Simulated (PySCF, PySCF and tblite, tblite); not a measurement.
# C₉H₁₂: conformers and averaged spectra

Which conformers does C₉H₁₂ (`CC(C)c1ccccc1`) populate, and what do their averaged NMR parameters look like?

Programs: PySCF 2.14.0 with density-fitted response routines of our own, and tblite 0.8.0. All values are computed, except where a source is named. Atoms count from 0 throughout.

## 1. The starting structure

21 atoms, charge 0, multiplicity 1; geometry from: MMFF94s geometry.

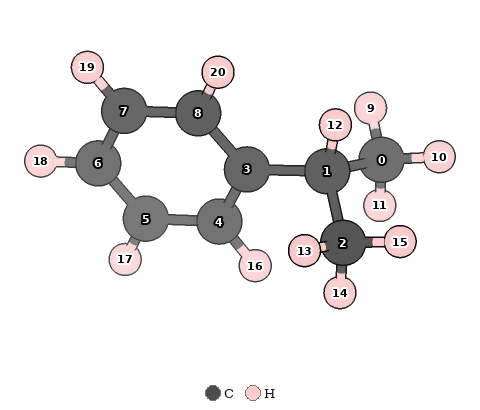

The starting geometry (carbon dark grey, hydrogen pink), atoms numbered.

## 2. GFN2-xTB relaxation, conformer 1

Job settings and geometry (Å):

```
{"job": {"xc": "GFN2-xTB", "basis": "xTB", "kind": "relax"}, "charge": 0, "multiplicity": 1}
C     -2.083700    -0.385500    -1.018300
C     -1.361600    -0.170700     0.299100
C     -1.814500     1.106700     0.999700
C      0.149000    -0.184000     0.111500
C      0.802900     0.760700    -0.667100
C      2.185900     0.727300    -0.836500
C      2.943100    -0.256600    -0.205600
C      2.313900    -1.208900     0.594300
C      0.925800    -1.183400     0.751300
H     -1.771800    -1.310100    -1.500000
H     -3.175800    -0.454200    -0.852900
H     -1.920200     0.438400    -1.715400
H     -1.640300    -1.009100     0.975300
H     -1.302500     1.252600     1.949000
H     -1.640000     2.004900     0.381700
H     -2.901900     1.069700     1.212500
H      0.239400     1.546300    -1.174400
H      2.682800     1.467800    -1.452200
H      4.020900    -0.282900    -0.320300
H      2.897000    -1.983600     1.090400
H      0.442700    -1.928400     1.377400
```

Started as:

```console
OMP_NUM_THREADS=1 python ens_run.py task.json out
```

One launch serves the whole session.

Standard output:

```text
step      E/eV     max force
  0    -690.56296    1.017
  1    -690.60689    0.427
  2    -690.61643    0.226
  3    -690.62439    0.179
  4    -690.62754    0.095
  5    -690.62893    0.088
  6    -690.63029    0.105
  7    -690.63175    0.105
  8    -690.63306    0.076
  9    -690.63391    0.074
 10    -690.63446    0.063
 11    -690.63488    0.040
 12    -690.63519    0.034
 13    -690.63519    0.034
 14    -690.63531    0.023
 15    -690.63547    0.027
 16    -690.63557    0.031
 17    -690.63581    0.042
 18    -690.63598    0.035
 19    -690.63612    0.030
 20    -690.63625    0.030
 21    -690.63639    0.027
 22    -690.63652    0.030
 23    -690.63666    0.026
 24    -690.63680    0.028
 25    -690.63694    0.030
 26    -690.63704    0.025
 27    -690.63710    0.015
 28    -690.63712    0.010
 29    -690.63714    0.009
 30    -690.63716    0.009
 31    -690.63717    0.009
 32    -690.63717    0.007
 33    -690.63718    0.004
 34    -690.63718    0.005
 35    -690.63719    0.004
```

The energy fell by 0.074 eV, and the atoms moved 0.03 Å (root mean square).

## 3. DFT optimisation, start 1: PBE0-D3(BJ)/def2-SVP

Job settings and geometry (Å):

```
{"job": {"kind": "geom", "xc": "PBE0", "basis": "def2-SVP", "d3": "d3bj", "grid": 1, "maxiter": 40}, "charge": 0, "multiplicity": 1}
C     -2.072063    -0.378609    -1.018923
C     -1.353904    -0.185024     0.318276
C     -1.802738     1.113565     0.991760
C      0.143574    -0.202724     0.131149
C      0.781594     0.746097    -0.659231
C      2.154325     0.723084    -0.824633
C      2.915277    -0.251357    -0.201506
C      2.292172    -1.201673     0.587639
C      0.918091    -1.174773     0.750716
H     -1.740496    -1.297559    -1.497694
H     -3.147244    -0.437064    -0.863561
H     -1.867526     0.450860    -1.691304
H     -1.624634    -1.020221     0.974296
H     -1.278294     1.252474     1.934752
H     -1.595906     1.970446     0.355473
H     -2.871872     1.084249     1.190788
H      0.203374     1.513367    -1.153039
H      2.633306     1.469128    -1.442683
H      3.987605    -0.269294    -0.330621
H      2.876815    -1.966656     1.078202
H      0.439623    -1.921371     1.369674
```

Standard output:

```text
step      E/eV     max force
  0     -9511.30867   0.6280
  1     -9511.36668   0.1430
  2     -9511.36734   0.0141
```

Wall time 52 s (1 thread of Arm Neoverse V1, shared host); peak memory 0.8 GiB.

The energy fell by 0.059 eV, and the atoms moved 0.03 Å (root mean square).

## 4. Shieldings, conformer 1: WP04/pcSseg-1 in chloroform

Job settings and geometry (Å):

```
{"job": {"xc": "WP04", "basis": "pcSseg-1", "solvent": "chloroform", "kind": "nmr", "pop": true}, "charge": 0, "multiplicity": 1}
C     -2.088577    -0.389810    -1.013788
C     -1.357823    -0.170086     0.310395
C     -1.820786     1.114302     0.997449
C      0.145684    -0.196834     0.129275
C      0.797324     0.757988    -0.662678
C      2.179863     0.730110    -0.827968
C      2.942194    -0.256827    -0.202720
C      2.308382    -1.212970     0.587516
C      0.923487    -1.179731     0.749504
H     -1.765363    -1.323260    -1.497438
H     -3.177312    -0.442395    -0.857417
H     -1.893885     0.435114    -1.717462
H     -1.611610    -1.013649     0.975029
H     -1.303219     1.261973     1.956606
H     -1.618874     1.997105     0.370175
H     -2.904229     1.086830     1.191822
H      0.215015     1.538435    -1.160599
H      2.667146     1.485036    -1.450408
H      4.027015    -0.279369    -0.332143
H      2.894572    -1.991353     1.082684
H      0.432075    -1.933663     1.371695
```

Standard output:

```text
coarse grid: 17216 points
cycle   1  E = -358.8986543554  dE =  9.177e-01  |g| = 7.070e-01  |ddm| = 4.378e+00
cycle   2  E = -358.8598490996  dE =  3.881e-02  |g| = 8.036e-01  |ddm| = 1.561e+00
cycle   3  E = -359.0368754095  dE = -1.770e-01  |g| = 5.858e-02  |ddm| = 8.397e-01
cycle   4  E = -359.0372667796  dE = -3.914e-04  |g| = 4.293e-02  |ddm| = 1.012e-01
cycle   5  E = -359.0377349412  dE = -4.682e-04  |g| = 1.111e-02  |ddm| = 4.583e-02
cycle   6  E = -359.0377630324  dE = -2.809e-05  |g| = 4.585e-03  |ddm| = 1.387e-02
cycle   7  E = -359.0377685527  dE = -5.520e-06  |g| = 5.723e-04  |ddm| = 4.443e-03
final grid: 165336 points
cycle   8  E = -359.1217083479  dE = -7.906e-05  |g| = 9.308e-03  |ddm| = 6.669e-02
cycle   9  E = -359.1216999190  dE =  8.429e-06  |g| = 1.089e-02  |ddm| = 2.010e-02
cycle  10  E = -359.1217315553  dE = -3.164e-05  |g| = 1.169e-03  |ddm| = 1.111e-02
cycle  11  E = -359.1217318793  dE = -3.239e-07  |g| = 4.928e-04  |ddm| = 1.542e-03
cycle  12  E = -359.1217319434  dE = -6.418e-08  |g| = 1.131e-04  |ddm| = 4.899e-04
cycle  13  E = -359.1217319465  dE = -3.052e-09  |g| = 3.662e-05  |ddm| = 1.414e-04
cycle  14  E = -359.1217319468  dE = -3.234e-10  |g| = 4.648e-06  |ddm| = 3.813e-05
converged SCF energy = -359.1217319468

GIAO shielding tensors (ppm)
atom      isotropic    diamagn.    paramagn.     s11        s22        s33       span
  0 C      146.136     248.271    -102.135    132.237    137.712    168.459     36.222
  1 C      131.724     245.899    -114.175    122.025    126.464    146.682     24.658
  2 C      146.261     248.277    -102.016    132.311    137.988    168.485     36.174
  3 C       16.953     262.769    -245.816    -75.089    -30.482    156.430    231.519
  4 C       40.869     254.831    -213.962    -68.351     25.957    165.001    233.352
  5 C       38.915     254.731    -215.815    -72.610     26.932    162.423    235.033
  6 C       41.227     254.606    -213.380    -67.524     28.082    163.121    230.645
  7 C       39.120     254.750    -215.630    -71.217     26.994    161.583    232.800
  8 C       38.947     252.851    -213.904    -64.614     35.615    145.840    210.454
  9 H       30.443      31.074      -0.631     26.702     28.804     35.824      9.122
 10 H       30.321      28.703       1.618     26.780     27.491     36.693      9.912
 11 H       30.311      31.863      -1.552     26.352     29.825     34.756      8.405
 12 H       29.069      33.757      -4.688     25.307     28.061     33.839      8.532
 13 H       30.444      31.072      -0.628     26.721     28.780     35.832      9.111
 14 H       30.298      31.864      -1.566     26.330     29.809     34.755      8.425
 15 H       30.323      28.699       1.624     26.766     27.513     36.690      9.924
 16 H       24.314      35.419     -11.105     20.479     22.106     30.357      9.879
 17 H       24.327      30.641      -6.314     20.907     24.564     27.511      6.604
 18 H       24.440      28.880      -4.440     21.172     25.161     26.987      5.816
 19 H       24.391      29.794      -5.403     21.050     24.839     27.284      6.234
 20 H       24.481      34.327      -9.845     20.886     23.331     29.227      8.341
```

Run time: 39 s. Hardware: 1 thread of Arm Neoverse V1, shared host; peak memory 1.2 GiB.

This run: HOMO -8.08 eV, LUMO -2.22 eV; dipole 0.54 D.

## 5. Single-point energy, conformer 1: PBE0/def2-SVPD in chloroform

Changed since step 4:

```diff
@@ -1,2 +1,2 @@
-{"job": {"xc": "WP04", "basis": "pcSseg-1", "solvent": "chloroform", "kind": "nmr", "pop": true}, "charge": 0, "multiplicity": 1}
+{"job": {"xc": "PBE0", "basis": "def2-SVPD", "solvent": "chloroform", "kind": "sp"}, "charge": 0, "multiplicity": 1}
 C     -2.088577    -0.389810    -1.013788
```

Standard output:

```text
coarse grid: 17216 points
cycle   1  E = -349.4337593217  dE =  1.059e+00  |g| = 3.976e-01  |ddm| = 2.021e+01
cycle   2  E = -349.4354120117  dE = -1.653e-03  |g| = 4.060e-01  |ddm| = 4.083e+00
cycle   3  E = -349.4807918624  dE = -4.538e-02  |g| = 2.447e-02  |ddm| = 1.684e+00
cycle   4  E = -349.4808518737  dE = -6.001e-05  |g| = 1.909e-02  |ddm| = 1.930e-01
cycle   5  E = -349.4809409545  dE = -8.908e-05  |g| = 5.862e-03  |ddm| = 7.031e-02
cycle   6  E = -349.4809498437  dE = -8.889e-06  |g| = 1.232e-03  |ddm| = 2.335e-02
final grid: 165336 points
cycle   7  E = -349.5349098213  dE = -5.694e-05  |g| = 8.466e-03  |ddm| = 4.181e-01
cycle   8  E = -349.5349072416  dE =  2.580e-06  |g| = 9.121e-03  |ddm| = 8.965e-02
cycle   9  E = -349.5349297350  dE = -2.249e-05  |g| = 6.614e-04  |ddm| = 3.816e-02
cycle  10  E = -349.5349298291  dE = -9.412e-08  |g| = 2.789e-04  |ddm| = 3.495e-03
cycle  11  E = -349.5349298487  dE = -1.962e-08  |g| = 7.183e-05  |ddm| = 1.284e-03
cycle  12  E = -349.5349298498  dE = -1.069e-09  |g| = 3.970e-05  |ddm| = 4.226e-04
cycle  13  E = -349.5349298502  dE = -4.226e-10  |g| = 3.431e-06  |ddm| = 1.280e-04
converged SCF energy = -349.5349298502
```

It took 28 s on 1 thread of Arm Neoverse V1, shared host; peak memory 1.1 GiB.

This run: HOMO -7.01 eV, LUMO -0.23 eV; dipole 0.54 D.

## 6. Couplings, conformer 1: B3LYP/pcSseg-1+pcJ-1

Changed since step 5:

```diff
@@ -1,2 +1,2 @@
-{"job": {"xc": "PBE0", "basis": "def2-SVPD", "solvent": "chloroform", "kind": "sp"}, "charge": 0, "multiplicity": 1}
+{"job": {"xc": "B3LYP", "basis": {"default": "pcSseg-1", "H": "pcJ-1"}, "nuclei": ["H", "F", "P", "Si", "B"], "kind": "j"}, "charge": 0, "multiplicity": 1}
 C     -2.088577    -0.389810    -1.013788
```

Standard output:

```text
coarse grid: 17216 points
cycle   1  E = -350.0277980904  dE =  1.048e+00  |g| = 5.023e-01  |ddm| = 3.970e+00
cycle   2  E = -350.0086499524  dE =  1.915e-02  |g| = 5.783e-01  |ddm| = 1.029e+00
cycle   3  E = -350.0992735016  dE = -9.062e-02  |g| = 4.241e-02  |ddm| = 5.862e-01
cycle   4  E = -350.0992750759  dE = -1.574e-06  |g| = 4.114e-02  |ddm| = 9.106e-02
cycle   5  E = -350.0997230777  dE = -4.480e-04  |g| = 8.815e-03  |ddm| = 4.657e-02
cycle   6  E = -350.0997414699  dE = -1.839e-05  |g| = 3.040e-03  |ddm| = 1.053e-02
cycle   7  E = -350.0997438052  dE = -2.335e-06  |g| = 2.954e-04  |ddm| = 2.811e-03
final grid: 165336 points
cycle   8  E = -350.1745708732  dE = -5.594e-05  |g| = 6.885e-03  |ddm| = 4.377e-02
cycle   9  E = -350.1745662497  dE =  4.623e-06  |g| = 8.018e-03  |ddm| = 1.376e-02
cycle  10  E = -350.1745833510  dE = -1.710e-05  |g| = 8.660e-04  |ddm| = 8.110e-03
cycle  11  E = -350.1745835130  dE = -1.620e-07  |g| = 4.333e-04  |ddm| = 1.340e-03
cycle  12  E = -350.1745835636  dE = -5.060e-08  |g| = 6.880e-05  |ddm| = 4.152e-04
cycle  13  E = -350.1745835646  dE = -9.600e-10  |g| = 3.160e-05  |ddm| = 9.573e-05
converged SCF energy = -350.1745835646

Indirect spin-spin couplings (Hz)
  i      j    bonds     total        FC       PSO       DSO        SD
  9 H   10 H    2    -13.534   -13.407     2.290    -2.418         -
  9 H   11 H    2    -14.124   -14.040     2.128    -2.212         -
  9 H   12 H    3      3.720     3.767     0.133    -0.179         -
  9 H   13 H    4      3.253     3.465     1.513    -1.725         -
  9 H   14 H    4     -0.520    -0.303     1.271    -1.488         -
  9 H   15 H    4     -0.183     0.035     1.250    -1.467         -
 10 H   11 H    2    -13.883   -13.806     2.187    -2.264         -
 10 H   12 H    3      4.189     4.238     0.107    -0.156         -
 10 H   13 H    4     -0.177     0.040     1.251    -1.469         -
 10 H   14 H    4     -0.397    -0.281     0.384    -0.500         -
 10 H   16 H    5     -0.262    -0.174     0.611    -0.700         -
 10 H   18 H    7     -0.307    -0.155     0.760    -0.912         -
 10 H   20 H    5     -0.177    -0.088     0.545    -0.633         -
 11 H   12 H    3     15.040    15.400     2.243    -2.603         -
 11 H   13 H    4     -0.523    -0.307     1.270    -1.487         -
 11 H   15 H    4     -0.398    -0.281     0.392    -0.508         -
 11 H   16 H    5      0.246    -0.151    -2.057     2.453         -
 11 H   19 H    6     -0.201    -0.040     0.748    -0.910         -
 12 H   13 H    3      3.691     3.739     0.136    -0.183         -
 12 H   14 H    3     15.054    15.414     2.243    -2.603         -
 12 H   15 H    3      4.215     4.264     0.102    -0.151         -
 12 H   16 H    4     -0.626    -0.387     1.386    -1.624         -
 12 H   17 H    5      0.307     0.520     1.088    -1.301         -
 12 H   18 H    6     -0.234    -0.042     0.871    -1.063         -
 13 H   14 H    2    -14.120   -14.036     2.128    -2.212         -
 13 H   15 H    2    -13.547   -13.419     2.290    -2.418         -
 14 H   15 H    2    -13.906   -13.830     2.186    -2.262         -
 14 H   16 H    5      0.247    -0.155    -2.080     2.483         -
 14 H   19 H    6     -0.201    -0.039     0.751    -0.913         -
 15 H   16 H    5     -0.258    -0.170     0.615    -0.703         -
 15 H   18 H    7     -0.304    -0.152     0.760    -0.912         -
 15 H   20 H    5     -0.174    -0.085     0.546    -0.635         -
 16 H   17 H    3      8.753     8.961    -0.039    -0.170         -
 16 H   18 H    4      0.764     1.070     1.420    -1.726         -
 16 H   19 H    5      0.378     0.698     1.444    -1.764         -
 16 H   20 H    4      1.504     1.827     1.523    -1.846         -
 17 H   18 H    3      8.142     8.376     0.181    -0.415         -
 17 H   19 H    4      0.908     1.233     1.496    -1.821         -
 17 H   20 H    5      0.331     0.651     1.466    -1.786         -
 18 H   19 H    3      8.313     8.556     0.186    -0.429         -
 18 H   20 H    4      0.801     1.114     1.451    -1.764         -
 19 H   20 H    3      8.390     8.602     0.053    -0.265         -
```

Run time: 69 s. Hardware: 1 thread of Arm Neoverse V1, shared host; peak memory 1.4 GiB.

Key values: HOMO -6.75 eV, LUMO -0.33 eV; dipole 0.33 D.

## 7. The ensemble: properties at WP04/pcSseg-1 in chloroform

Job settings and geometry (Å):

```
{"job": {"study": "conf", "smiles": "CC(C)c1ccccc1", "search": {"seed": 4767, "n_embed": 90, "ff_keep": 14, "window": 3.0, "nmax": 7, "temps": [150, 200, 250, 298.15, 400], "t_ref": 298.15, "order": 0.001, "geom": true}, "level": {"nmr": {"xc": "WP04", "basis": "pcSseg-1", "solvent": "chloroform"}, "sp": {"xc": "PBE0", "basis": "def2-SVPD", "solvent": "chloroform"}, "j": {"xc": "B3LYP", "basis": {"default": "pcSseg-1", "H": "pcJ-1"}, "nuclei": ["H", "F", "P", "Si", "B"], "top": 4}}, "kind": "conf"}, "charge": 0, "multiplicity": 1}
C     -2.088577    -0.389810    -1.013788
C     -1.357823    -0.170086     0.310395
C     -1.820786     1.114302     0.997449
C      0.145684    -0.196834     0.129275
C      0.797324     0.757988    -0.662678
C      2.179863     0.730110    -0.827968
C      2.942194    -0.256827    -0.202720
C      2.308382    -1.212970     0.587516
C      0.923487    -1.179731     0.749504
H     -1.765363    -1.323260    -1.497438
H     -3.177312    -0.442395    -0.857417
H     -1.893885     0.435114    -1.717462
H     -1.611610    -1.013649     0.975029
H     -1.303219     1.261973     1.956606
H     -1.618874     1.997105     0.370175
H     -2.904229     1.086830     1.191822
H      0.215015     1.538435    -1.160599
H      2.667146     1.485036    -1.450408
H      4.027015    -0.279369    -0.332143
H      2.894572    -1.991353     1.082684
H      0.432075    -1.933663     1.371695
```

Standard output:

```text
conformer  sym    E(xTB)   E(DFT)   G(298.15 K)  weight  dipole/D
    1     Cs      0.000    0.000    0.000   1.0000    0.543

mean shielding (ppm) by class
class atoms           150 K      200 K      250 K   298.15 K      400 K
  0 C  0,2          146.198    146.198    146.198    146.198    146.198
  1 C  1            131.724    131.724    131.724    131.724    131.724
  2 C  3             16.953     16.953     16.953     16.953     16.953
  3 C  4,8           39.908     39.908     39.908     39.908     39.908
  4 C  5,7           39.018     39.018     39.018     39.018     39.018
  5 C  6             41.227     41.227     41.227     41.227     41.227
  6 H  9,10,11       30.357     30.357     30.357     30.357     30.357
  7 H  12            29.069     29.069     29.069     29.069     29.069
  8 H  16,20         24.398     24.398     24.398     24.398     24.398
  9 H  17,19         24.359     24.359     24.359     24.359     24.359
 10 H  18             24.44      24.44      24.44      24.44      24.44
```

Wall time 2.3 min (1 thread of Arm Neoverse V1, shared host). This counts the runs that the step sums up.

The search (ETKDG and KDG, MMFF94s, GFN2-xTB) embedded 90 structures, kept 1 distinct ones after the force field and 1 after xTB; 1 was carried on (window 3.0 kcal/mol at the search's own energies). Energies: PBE0/def2-SVPD in chloroform with D3(BJ).

Conformer by conformer (298 K):

| no. | group | mirror pair | ΔE xTB | ΔE DFT | ΔG | weight (%) | μ (D) | C0–C1–C3–C4 (°) | A, B, C (GHz) |
| --- | --- | --- | --- | --- | --- | --- | --- | --- | --- |
| 1 | Cs | no | 0.00 | 0.00 | 0.00 | 100.0 | 0.54 | 63 | 3.35, 1.08, 0.99 |

Energies in kcal/mol. ΔG holds xTB vibrations and rotation, symmetry numbers and mirror pairs.

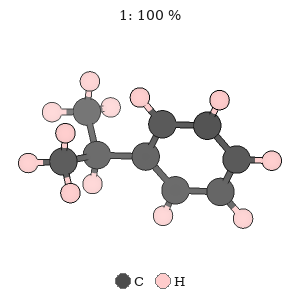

The one conformer.

Shifts against references run at the same level ($^{1}$H TMS 31.55, $^{13}$C TMS 173.1 ppm of shielding), by class of atoms, at 298 K:

| atoms | environment | average | measured |
| --- | --- | --- | --- |
| C3 | substituted aromatic carbon | 156.2 | – |
| C5, C7 | aromatic CH | 134.1 | – |
| C4, C8 | aromatic CH | 133.2 | – |
| C6 | aromatic CH | 131.9 | – |
| C1 | sp3 CH on an aromatic ring | 41.4 | 34.3 |
| C0, C2 | methyl carbon | 26.9 | 24.0 |
| H17, H19 | hydrogen on an aromatic CH | 7.19 | – |
| H16, H20 | hydrogen on an aromatic CH | 7.15 | – |
| H18 | hydrogen on an aromatic CH | 7.11 | – |
| H12 | hydrogen on an sp3 CH on an aromatic ring | 2.48 | 2.89 |
| H9, H10, H11 and 3 more | hydrogen on a methyl carbon | 1.19 | 1.25 |

Measured: solution, not stated per compound (mostly CDCl3 or CCl4); Pretsch, Buehlmann, Badertscher, Structure Determination of Organic Compounds, 4th ed. (2009).

Couplings (Hz, B3LYP/pcSseg-1+pcJ-1; one pair named for each class), from conformers that hold 100 % of the weight:

| pair | bonds | average |
| --- | --- | --- |
| H9–H10 | 2 | -13.8 |
| H16–H17 | 3 | 8.6 |
| H17–H18 | 3 | 8.2 |
| H9–H12 | 3 | 7.7 |
| H16–H20 | 4 | 1.5 |
| H17–H19 | 4 | 0.9 |
| H16–H18 | 4 | 0.8 |

Effective distances for nuclear Overhauser effects, ⟨r⁻⁶⟩^(−1/6) over all pairs of two classes (Å): H17···H18 2.49; H12···H16 2.54; H9···H12 2.60; H16···H17 2.77; H9···H16 3.14.

## 8. What came out

| quantity | value |
| --- | --- |
| conformers | 1; the first in weight is no. 1 (Cs), 100 % at 298 K |
| root-mean-square dipole | 0.54 D |
| averaged $^{13}$C shifts (WP04/pcSseg-1 in chloroform) | 156.2, 134.1, 133.2, 131.9, 41.4, 26.9 ppm |
| averaged $^{1}$H shifts (WP04/pcSseg-1 in chloroform) | 7.19, 7.15, 7.11, 2.48, 1.19 ppm |

**Reading.** The search found one conformer in the window, so the averages are its own values. Against 2 measured $^{13}$C shifts the average misses by 5.0 ppm. Against 2 measured $^{1}$H shifts the average misses by 0.24 ppm. Vibration is missing from the shifts, so part of that gap is not the functional's.
